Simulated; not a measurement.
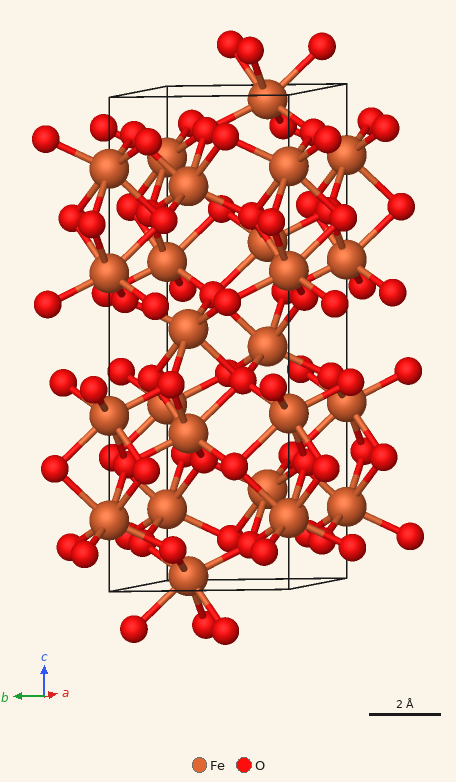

Fig. 1: The input geometry (ball-and-stick view of the cell 3 times as large as that of the calculation, set on its symmetry axes, seen at an oblique angle; bonded neighbours outside the cell are drawn too).

# Fe$_{2}$O$_{3}$: geometry relaxation (part 1 of 3)

- system: Fe$_{2}$O$_{3}$ (R-3c, 10 atoms in the cell)
- method: DFT, PBE, plane waves, PAW, Ueff = 4 eV on Fe d, spin-polarised

The structure derives from an entry of the Crystallography Open Database.

**Input**
```yaml
crystal:
  lattice:
    - [2.5910284343, 1.4959309639, 4.667353472]
    - [-2.5910284343, 1.4959309639, 4.667353472]
    - [0.0, -2.9918619282, 4.6673534719]
  atoms:
    - { symbol: Fe, position: [0.3556963427, 0.3556963427, 0.3556963427], spin: 4.35 }
    - { symbol: Fe, position: [0.1443036573, 0.1443036573, 0.1443036573], spin: 4.35 }
    - { symbol: Fe, position: [0.6443036573, 0.6443036573, 0.6443036573], spin: 4.35 }
    - { symbol: Fe, position: [0.8556963427, 0.8556963427, 0.8556963427], spin: 4.35 }
    - { symbol: O, position: [0.5533551303, 0.9466448697, 0.25] }
    - { symbol: O, position: [0.25, 0.5533551303, 0.9466448697] }
    - { symbol: O, position: [0.9466448697, 0.25, 0.5533551303] }
    - { symbol: O, position: [0.4466448697, 0.0533551303, 0.75] }
    - { symbol: O, position: [0.75, 0.4466448697, 0.0533551303] }
    - { symbol: O, position: [0.0533551303, 0.75, 0.4466448697] }
basis:
  ecutwfc: 300
  ecutrho_ratio: 4
kpoints:
  mp_grid: { grid: [4, 4, 4] }
hamiltonian:
  xc: pbe
  hubbard:
    sites:
      - { species: Fe, l: d, u_eff: 4.0, starting_ns: start.occupation_matrices }
    ns_hold: { iters: 6 }
scf:
  occupations: { method: gaussian, width: 0.05 }
  lower_state_search: "off"
output:
  forces: true
  stress: true
  eigenvalues: true
  populations: true
magnetization:
  spin_polarized: true
relax:
  f_tol: 0.01
  max_steps: 40
  cell: { stress_tol: 0.1, fix: [volume] }
```

Launch command:
```bash
dft run input.yaml --threads 2 --pin off --max-ram 5120MiB --backend cpu --events-out ev --progress --plain --runs-dir out
```

**The program's output**
```
Warning: basis.ecutwfc = 300 eV is below the records' recommended 420 eV, and the density's cutoff is lower with it unless basis.ecutrho_ratio is high enough to keep the records' density cutoff: compare with a run at a higher cutoff
Warning: basis.ecutrho_ratio = 4 (ecutrho = 1200 eV) is below the records' recommended 1680 eV
Fe: projections on atomic orbitals take those of the free atom [Ne] 3s2 3p6 3d6 4s2, of charge +0.00 (hamiltonian.pseudopotentials.projection_atoms); the dataset's partial waves leave at most 1.1e-6 of an orbital's norm unspanned inside its sphere
O: projections on atomic orbitals take those of the free atom [He] 2s2 2p4, of charge +0.00 (hamiltonian.pseudopotentials.projection_atoms); the dataset's partial waves leave at most 1.9e-8 of an orbital's norm unspanned inside its sphere
hamiltonian.hubbard.sites[].starting_ns: atoms 0, 1, 2, 3 take their starting occupation matrices from start.occupation_matrices, whose run converged (SHA-256 )
Engine: dft, aarch64-unknown-linux-gnu
Pseudopotentials: kind: paw
Pseudopotential: Fe, paw, valence charge 16, recommended cutoff 420 eV (normal), Fe.paw
Pseudopotential: O, paw, valence charge 6, recommended cutoff 420 eV (normal), O.paw
Functional definition: PBE
  parameter kappa = 0.804
  parameter beta = 0.06672455060314922
  exchange = pbe_x(kappa = kappa, mu = beta*pi^2/3)
  correlation = pbe_c(beta = beta)
Crystal: 10 atoms, lattice volume = 108.544 Å³
Basis set: ecut = 300 eV, 1297 PW (Γ), exchange–correlation on 64×64×64 points (8 copies of the dense FFT grid, shifted against one another)
Bands: 71, of which v1, the nominal top of the filled ones, is band 50 counted from 1 (49 counted from 0)
Symmetry: 12 space group operations
Space group: R-3c (ITA 167), of the structure as read, at distance tolerance 4.8e-5 Å
Magnetic group: BNS 167.103 (UNI 1333), of the structure as read, at distance tolerance 4.8e-5 Å
k-points: 13 of 64
Non-local potential: Fe, projectors of the file, l = 0: 3, l = 1: 2, l = 2: 3, l = 3: 1
Non-local potential: O, projectors of the file, l = 0: 2, l = 1: 2, l = 2: 1
PAW form: soft (Blöchl's): semilocal exchange-correlation on the pseudo side does not see the compensation charge
PAW one-centre angular grid: Fe, 590 points (default); XC on 64 Gauss nodes
PAW one-centre angular grid: O, 110 points (default); XC on 64 Gauss nodes
Initial density: superposition of atomic densities (chi_scale 0.1, normalization cell, long waves kept (reshape's long-wave potential 0.01 eV rms))
Starting moments: Σ|m| = 17.4 μB on 4 of 10 sites
Initial wavefunctions: pseudopotential atomic-orbital guess
Functional: x = pbe(κ = 0.804, μ = 0.2195149727645171), c = pbe(β = 0.06672455060314922)
SCF iter   1: F=—  HF=-21310.531036 eV  |F-HF|=—  |Δ(HF+E_count)|=         —  Δρ=6.08e-2 (↑6.02e-2 ↓6.08e-2)  dr2=5.22e0  dr2_m=1.76e0  M=19.727 μB ∫|m|=19.727 μB  β_m=1.00  ethr=3.10e-3  ⟨swp⟩=5.5  Hψ=5886  notcnv=0  defer=30
preconditioner: auto → Kerker (q_TF=auto, 2.691 Å⁻¹)  [metal: Δε(μ)=0.018 eV  Ē_g=12.797 eV  σ=0.050 eV  W_gap=0.20  n_scr=32 (ndim 8)  ℏωp=29.4 eV  f_vac=0.000  D(μ)=6.40/eV (n_scr^D=58)]
spin=Collinear: Kerker preconditioning applied to the charge; magnetization (m = ρ↑ − ρ↓) channel mixes plain (no charge-response kernel on spin).
SCF iter   2: F=—  HF=-21311.089262 eV  |F-HF|=—  |Δ(HF+E_count)|=   5.58e-1  Δρ=3.25e-2 (↑3.25e-2 ↓2.34e-2)  dr2=1.32e0  dr2_m=3.27e-1  M=20.000 μB ∫|m|=20.000 μB  β_m=1.00  ethr=3.10e-3  ⟨swp⟩=2.6  Hψ=3164  notcnv=0  defer=211
preconditioner: auto → Resta (q_TF=auto, 2.691 Å⁻¹)  ε∞=6.1  [insulator: Δε(μ)=0.820 eV  Ē_g=12.998 eV  σ=0.050 eV  W_gap=1.00  n_scr=32 (ndim 8)  ℏωp=29.4 eV  f_vac=0.000  D(μ)=0.00/eV (n_scr^D=0)  ε∞_Penn≈6.1]
spin=Collinear: Resta preconditioning applied to the charge; magnetization (m = ρ↑ − ρ↓) channel mixes plain (no charge-response kernel on spin).
SCF iter   3: F=—  HF=-21311.316479 eV  |F-HF|=—  |Δ(HF+E_count)|=   2.27e-1  Δρ=1.69e-2 (↑1.69e-2 ↓1.44e-2)  dr2=6.43e-1  dr2_m=1.28e-2  M=20.000 μB ∫|m|=20.000 μB  β_m=1.00  ethr=1.32e-3  ⟨swp⟩=1.5  Hψ=1970  notcnv=0  defer=211
SCF iter   4: F=—  HF=-21311.751135 eV  |F-HF|=—  |Δ(HF+E_count)|=   4.35e-1  Δρ=5.34e-3 (↑5.34e-3 ↓5.22e-3)  dr2=6.00e-2  dr2_m=2.37e-4  M=20.000 μB ∫|m|=20.000 μB  β_m=1.00  ethr=6.43e-4  ⟨swp⟩=2.0  Hψ=2819  notcnv=0  defer=211
SCF iter   5: F=—  HF=-21311.980727 eV  |F-HF|=—  |Δ(HF+E_count)|=   2.30e-1  Δρ=4.44e-3 (↑1.77e-3 ↓4.44e-3)  dr2=2.88e-2  dr2_m=3.07e-3  M=20.000 μB ∫|m|=20.000 μB  β_m=1.00  ethr=6.00e-5  ⟨swp⟩=2.0  Hψ=2556  notcnv=0  defer=211
SCF iter   6: F=—  HF=-21312.074312 eV  |F-HF|=—  |Δ(HF+E_count)|=   9.36e-2  Δρ=1.68e-3 (↑1.68e-3 ↓1.13e-3)  dr2=4.34e-3  dr2_m=2.66e-4  M=20.000 μB ∫|m|=20.000 μB  β_m=0.30  ethr=2.88e-5  ⟨swp⟩=2.9  Hψ=3201  notcnv=0  defer=211
SCF iter   7: F=—  HF=-21312.135359 eV  |F-HF|=—  |Δ(HF+E_count)|=   6.10e-2  Δρ=2.80e-3 (↑5.28e-4 ↓2.80e-3)  dr2=9.54e-3  dr2_m=1.56e-3  M=20.000 μB ∫|m|=20.000 μB  β_m=0.30  ethr=4.34e-6  ⟨swp⟩=2.0  Hψ=2885  notcnv=0  defer=211
Mixer restart at iter 7: flushing history
spin-set hold released at iteration 7 (site moments contracting): the magnetisation degrees of freedom join the quasi-Newton model from the next iteration; the mixer history was flushed
SCF iter   8: F=—  HF=-21312.161375 eV  |F-HF|=—  |Δ(HF+E_count)|=         —  Δρ=7.57e-4 (↑4.89e-4 ↓7.57e-4)  dr2=3.90e-4  dr2_m=3.14e-4  M=20.000 μB ∫|m|=20.000 μB  β_m=0.30  ethr=4.34e-6  ⟨swp⟩=2.0  Hψ=2982  notcnv=0  defer=211
SCF iter   9: F=—  HF=-21312.175035 eV  |F-HF|=—  |Δ(HF+E_count)|=   1.37e-2  Δρ=4.53e-4 (↑4.53e-4 ↓4.44e-4)  dr2=1.32e-4  dr2_m=1.66e-4  M=20.000 μB ∫|m|=20.000 μB  β_m=0.65  ethr=3.90e-7  ⟨swp⟩=2.0  Hψ=2918  notcnv=0  defer=211
SCF iter  10: F=—  HF=-21312.188677 eV  |F-HF|=—  |Δ(HF+E_count)|=   1.36e-2  Δρ=4.16e-4 (↑1.57e-4 ↓4.16e-4)  dr2=2.49e-4  dr2_m=2.91e-5  M=20.000 μB ∫|m|=20.000 μB  β_m=0.54  ethr=1.32e-7  ⟨swp⟩=2.7  Hψ=3170  notcnv=0  defer=211
SCF iter  11: F=—  HF=-21312.188632 eV  |F-HF|=—  |Δ(HF+E_count)|=   4.47e-5  Δρ=9.92e-5 (↑9.69e-5 ↓9.92e-5)  dr2=1.15e-5  dr2_m=7.21e-6  M=20.000 μB ∫|m|=20.000 μB  β_m=0.75  ethr=1.32e-7  ⟨swp⟩=2.4  Hψ=2553  notcnv=0  defer=211
SCF iter  12: F=—  HF=-21312.188645 eV  |F-HF|=—  |Δ(HF+E_count)|=   1.26e-5  Δρ=3.85e-5 (↑3.85e-5 ↓3.65e-5)  dr2=2.46e-6  dr2_m=1.08e-6  M=20.000 μB ∫|m|=20.000 μB  β_m=0.88  ethr=1.15e-8  ⟨swp⟩=2.0  Hψ=2407  notcnv=0  defer=211
SCF iter  13: F=—  HF=-21312.188648 eV  |F-HF|=—  |Δ(HF+E_count)|=   3.45e-6  Δρ=9.80e-6 (↑7.60e-6 ↓9.80e-6)  dr2=3.37e-7  dr2_m=1.81e-8  M=20.000 μB ∫|m|=20.000 μB  β_m=0.94  ethr=2.46e-9  ⟨swp⟩=2.0  Hψ=2350  notcnv=0  defer=211
SCF iter  14: F=—  HF=-21312.188648 eV  |F-HF|=—  |Δ(HF+E_count)|=   2.38e-7  Δρ=5.46e-6 (↑4.93e-6 ↓5.46e-6)  dr2=1.08e-7  dr2_m=1.02e-9  M=20.000 μB ∫|m|=20.000 μB  β_m=0.90  ethr=1.00e-10  ⟨swp⟩=9.7  Hψ=7474  notcnv=0
SCF iter  15: F=-21312.188648 eV  HF=-21312.188648 eV  |F-HF|=1.41e-9  |Δ(HF+E_count)|=   2.11e-8  Δρ=1.55e-6 (↑1.21e-6 ↓1.55e-6)  dr2=2.47e-9  dr2_m=1.21e-9  M=20.000 μB ∫|m|=20.000 μB  ethr=1.00e-10  ⟨swp⟩=3.9  Hψ=5190  notcnv=0
SCF 1 converged in 15 iterations: F = -21312.188648 eV  dr2 = 2.47e-9
  greatest PAW one-centre occupation: 1.003 electrons in one spin orbital (limit 2), on the Fe atom at site 3 (counted from 0), in its partial waves of l = 1
relax step   1: F+E_penalty+E_count = -21312.18864826 eV  Δ(F+E_penalty+E_count) = +0.000e0 eV  max|allowed force component| = 1.263e-3 eV/Å  Δτ_max = 0.0000 Å  P = -0.708 GPa  Ω = 108.544 Å³  fix = [volume]  reactions: volume -0.708 GPa  (15 SCF iters, dr2 threshold 1.00e-7 eV, accepted)
Initial density: handed on by an earlier stage of this run
Starting moments: Σ|m| = 17.4 μB on 4 of 10 sites; this step starts from the density that it was given
Initial wavefunctions: those handed on with the density
iter 1 solved again at ethr=8.94e-9 eV; its pass at ethr=3.10e-3 eV (dr2=8.94e-6 eV) is discarded
SCF iter   1: F=—  HF=-21312.187748 eV  |F-HF|=—  |Δ(HF+E_count)|=         —  Δρ=1.25e-4 (↑9.84e-5 ↓1.25e-4)  dr2=7.83e-6  dr2_m=6.22e-6  M=20.000 μB ∫|m|=20.000 μB  β_m=0.30  ethr=8.94e-9  ⟨swp⟩=3.0  Hψ=7610  notcnv=0
preconditioner: auto → Resta (q_TF=auto, 2.691 Å⁻¹)  ε∞=6.0  [insulator: Δε(μ)=1.110 eV  Ē_g=13.103 eV  σ=0.050 eV  W_gap=1.00  n_scr=34 (ndim 8)  ℏωp=29.4 eV  f_vac=0.036  D(μ)=0.00/eV (n_scr^D=0)  ε∞_Penn≈6.0]
spin=Collinear: Resta preconditioning applied to the charge; magnetization (m = ρ↑ − ρ↓) channel mixes plain (no charge-response kernel on spin).
SCF iter   2: F=—  HF=-21312.187756 eV  |F-HF|=—  |Δ(HF+E_count)|=   8.26e-6  Δρ=9.08e-5 (↑7.20e-5 ↓9.08e-5)  dr2=4.42e-6  dr2_m=3.28e-6  M=20.000 μB ∫|m|=20.000 μB  β_m=0.65  ethr=7.83e-9  ⟨swp⟩=1.0  Hψ=1847  notcnv=0
SCF iter   3: F=—  HF=-21312.187766 eV  |F-HF|=—  |Δ(HF+E_count)|=   1.03e-5  Δρ=3.01e-5 (↑1.39e-5 ↓3.01e-5)  dr2=1.58e-6  dr2_m=1.08e-7  M=20.000 μB ∫|m|=20.000 μB  β_m=0.54  ethr=4.42e-9  ⟨swp⟩=2.2  Hψ=2835  notcnv=0
SCF iter   4: F=—  HF=-21312.187766 eV  |F-HF|=—  |Δ(HF+E_count)|=   1.05e-7  Δρ=7.95e-6 (↑5.04e-6 ↓7.95e-6)  dr2=1.38e-7  dr2_m=1.05e-8  M=20.000 μB ∫|m|=20.000 μB  β_m=0.77  ethr=1.58e-9  ⟨swp⟩=2.2  Hψ=2421  notcnv=0
SCF iter   5: F=—  HF=-21312.187766 eV  |F-HF|=—  |Δ(HF+E_count)|=   1.01e-7  Δρ=1.65e-6 (↑1.65e-6 ↓1.63e-6)  dr2=1.24e-8  dr2_m=2.70e-10  M=20.000 μB ∫|m|=20.000 μB  β_m=0.80  ethr=1.38e-10  ⟨swp⟩=2.1  Hψ=2544  notcnv=0
SCF iter   6: F=—  HF=-21312.187766 eV  |F-HF|=—  |Δ(HF+E_count)|=   6.64e-9  Δρ=5.69e-7 (↑5.53e-7 ↓5.69e-7)  dr2=1.07e-9  dr2_m=5.99e-11  M=20.000 μB ∫|m|=20.000 μB  β_m=0.87  ethr=1.24e-11  ⟨swp⟩=2.0  Hψ=2575  notcnv=0
SCF iter   7: F=—  HF=-21312.187766 eV  |F-HF|=—  |Δ(HF+E_count)|=  8.73e-10  Δρ=2.28e-7 (↑2.07e-7 ↓2.28e-7)  dr2=2.22e-10  dr2_m=8.09e-12  M=20.000 μB ∫|m|=20.000 μB  β_m=0.87  ethr=1.07e-12  ⟨swp⟩=1.0  Hψ=4637  notcnv=0
Mixer restart at iter 7: flushing history
SCF iter   8: F=—  HF=-21312.187766 eV  |F-HF|=—  |Δ(HF+E_count)|=         —  Δρ=2.30e-7 (↑2.27e-7 ↓2.30e-7)  dr2=2.36e-10  dr2_m=7.99e-12  M=20.000 μB ∫|m|=20.000 μB  β_m=0.87  ethr=1.00e-12  ⟨swp⟩=1.0  Hψ=1846  notcnv=0
SCF iter   9: F=-21312.187767 eV  HF=-21312.187767 eV  |F-HF|=3.93e-8  |Δ(HF+E_count)|=   3.94e-7  Δρ=3.80e-6 (↑1.25e-7 ↓3.80e-6)  dr2=3.52e-9  dr2_m=3.60e-9  M=20.000 μB ∫|m|=20.000 μB  ethr=1.00e-12  ⟨swp⟩=2.0  Hψ=3146  notcnv=0
SCF 2 converged in 9 iterations: F = -21312.187767 eV  dr2 = 3.52e-9
  greatest PAW one-centre occupation: 1.003 electrons in one spin orbital (limit 2), on the Fe atom at site 2 (counted from 0), in its partial waves of l = 1
relax step   2: F+E_penalty+E_count = -21312.18776663 eV  Δ(F+E_penalty+E_count) = +8.816e-4 eV  max|allowed force component| = 5.769e-3 eV/Å  Δτ_max = 0.0007 Å  P = -0.682 GPa  Ω = 108.544 Å³  energy of the carried Pulay correction = -7.545e-4 eV  fix = [volume]  (9 SCF iters, dr2 threshold 6.68e-8 eV, rejected (line search))
iter 1 solved again at ethr=4.04e-9 eV; its pass at ethr=3.10e-3 eV (dr2=4.04e-6 eV) is discarded
SCF iter   1: F=—  HF=-21312.188439 eV  |F-HF|=—  |Δ(HF+E_count)|=         —  Δρ=8.18e-5 (↑6.65e-5 ↓8.18e-5)  dr2=3.51e-6  dr2_m=2.73e-6  M=20.000 μB ∫|m|=20.000 μB  β_m=0.30  ethr=4.04e-9  ⟨swp⟩=3.0  Hψ=7442  notcnv=0
preconditioner: auto → Resta (q_TF=auto, 2.691 Å⁻¹)  ε∞=6.0  [insulator: Δε(μ)=1.110 eV  Ē_g=13.102 eV  σ=0.050 eV  W_gap=1.00  n_scr=32 (ndim 8)  ℏωp=29.4 eV  f_vac=0.036  D(μ)=0.00/eV (n_scr^D=0)  ε∞_Penn≈6.0]
spin=Collinear: Resta preconditioning applied to the charge; magnetization (m = ρ↑ − ρ↓) channel mixes plain (no charge-response kernel on spin).
SCF iter   2: F=—  HF=-21312.188443 eV  |F-HF|=—  |Δ(HF+E_count)|=   3.74e-6  Δρ=5.94e-5 (↑4.87e-5 ↓5.94e-5)  dr2=1.97e-6  dr2_m=1.44e-6  M=20.000 μB ∫|m|=20.000 μB  β_m=0.65  ethr=3.51e-9  ⟨swp⟩=1.0  Hψ=1847  notcnv=0
SCF iter   3: F=—  HF=-21312.188447 eV  |F-HF|=—  |Δ(HF+E_count)|=   4.70e-6  Δρ=2.15e-5 (↑1.01e-5 ↓2.15e-5)  dr2=8.08e-7  dr2_m=5.52e-8  M=20.000 μB ∫|m|=20.000 μB  β_m=0.54  ethr=1.97e-9  ⟨swp⟩=2.1  Hψ=2673  notcnv=0
SCF iter   4: F=—  HF=-21312.188447 eV  |F-HF|=—  |Δ(HF+E_count)|=   5.32e-8  Δρ=5.41e-6 (↑3.41e-6 ↓5.41e-6)  dr2=6.26e-8  dr2_m=4.69e-9  M=20.000 μB ∫|m|=20.000 μB  β_m=0.77  ethr=8.08e-10  ⟨swp⟩=2.2  Hψ=2444  notcnv=0
SCF iter   5: F=—  HF=-21312.188447 eV  |F-HF|=—  |Δ(HF+E_count)|=   4.78e-8  Δρ=1.17e-6 (↑1.17e-6 ↓1.13e-6)  dr2=5.84e-9  dr2_m=1.40e-10  M=20.000 μB ∫|m|=20.000 μB  β_m=0.79  ethr=6.26e-11  ⟨swp⟩=2.1  Hψ=2540  notcnv=0
SCF iter   6: F=—  HF=-21312.188447 eV  |F-HF|=—  |Δ(HF+E_count)|=   3.06e-9  Δρ=3.94e-7 (↑3.69e-7 ↓3.94e-7)  dr2=5.07e-10  dr2_m=3.16e-11  M=20.000 μB ∫|m|=20.000 μB  β_m=0.88  ethr=5.84e-12  ⟨swp⟩=2.0  Hψ=2573  notcnv=0
SCF iter   7: F=—  HF=-21312.188447 eV  |F-HF|=—  |Δ(HF+E_count)|=  4.47e-10  Δρ=1.52e-7 (↑1.39e-7 ↓1.52e-7)  dr2=1.02e-10  dr2_m=3.45e-12  M=20.000 μB ∫|m|=20.000 μB  β_m=0.88  ethr=1.00e-12  ⟨swp⟩=3.0  Hψ=4547  notcnv=0
Mixer restart at iter 7: flushing history
SCF iter   8: F=—  HF=-21312.188447 eV  |F-HF|=—  |Δ(HF+E_count)|=         —  Δρ=1.49e-7 (↑1.46e-7 ↓1.49e-7)  dr2=1.04e-10  dr2_m=3.24e-12  M=20.000 μB ∫|m|=20.000 μB  β_m=0.88  ethr=1.00e-12  ⟨swp⟩=1.0  Hψ=1846  notcnv=0
SCF iter   9: F=—  HF=-21312.188447 eV  |F-HF|=—  |Δ(HF+E_count)|=   4.80e-8  Δρ=1.30e-6 (↑8.51e-8 ↓1.30e-6)  dr2=5.35e-10  dr2_m=4.20e-10  M=20.000 μB ∫|m|=20.000 μB  β_m=0.94  ethr=1.00e-12  ⟨swp⟩=3.0  Hψ=3962  notcnv=0
SCF iter  10: F=—  HF=-21312.188447 eV  |F-HF|=—  |Δ(HF+E_count)|=   6.15e-9  Δρ=8.24e-7 (↑3.59e-7 ↓8.24e-7)  dr2=9.80e-10  dr2_m=8.00e-11  M=20.000 μB ∫|m|=20.000 μB  β_m=0.94  ethr=1.00e-12  ⟨swp⟩=2.2  Hψ=3032  notcnv=0
SCF iter  11: F=—  HF=-21312.188447 eV  |F-HF|=—  |Δ(HF+E_count)|=  2.07e-10  Δρ=9.25e-7 (↑4.15e-7 ↓9.25e-7)  dr2=1.48e-9  dr2_m=8.23e-11  M=20.000 μB ∫|m|=20.000 μB  β_m=0.72  ethr=1.00e-12  ⟨swp⟩=2.0  Hψ=3042  notcnv=0
SCF iter  12: F=-21312.188447 eV  HF=-21312.188447 eV  |F-HF|=0.00e0  |Δ(HF+E_count)|=  2.73e-10  Δρ=4.42e-8 (↑2.96e-8 ↓4.42e-8)  dr2=2.90e-12  dr2_m=4.68e-13  M=20.000 μB ∫|m|=20.000 μB  ethr=1.00e-12  ⟨swp⟩=2.0  Hψ=5409  notcnv=0
SCF 3 converged in 12 iterations: F = -21312.188447 eV  dr2 = 2.90e-12
relax step   3: F+E_penalty+E_count = -21312.18844744 eV  Δ(F+E_penalty+E_count) = +2.008e-4 eV  max|allowed force component| = 1.927e-3 eV/Å  Δτ_max = 0.0003 Å  P = -0.699 GPa  Ω = 108.544 Å³  energy of the carried Pulay correction = -2.326e-4 eV  fix = [volume]  reactions: volume -0.699 GPa  (12 SCF iters, accepted)
Initial wavefunctions: pseudopotential atomic-orbital guess (no wavefunctions were taken with the density)
iter 1 solved again at ethr=8.46e-8 eV; its pass at ethr=3.10e-3 eV (dr2=8.46e-5 eV) is discarded
```

Time and hardware: the run behind this (10 atoms in its input) needed 29 s on 2 threads of Arm Neoverse V2, with a peak memory of 0.45 GiB. The host was shared, and the program was a development build.
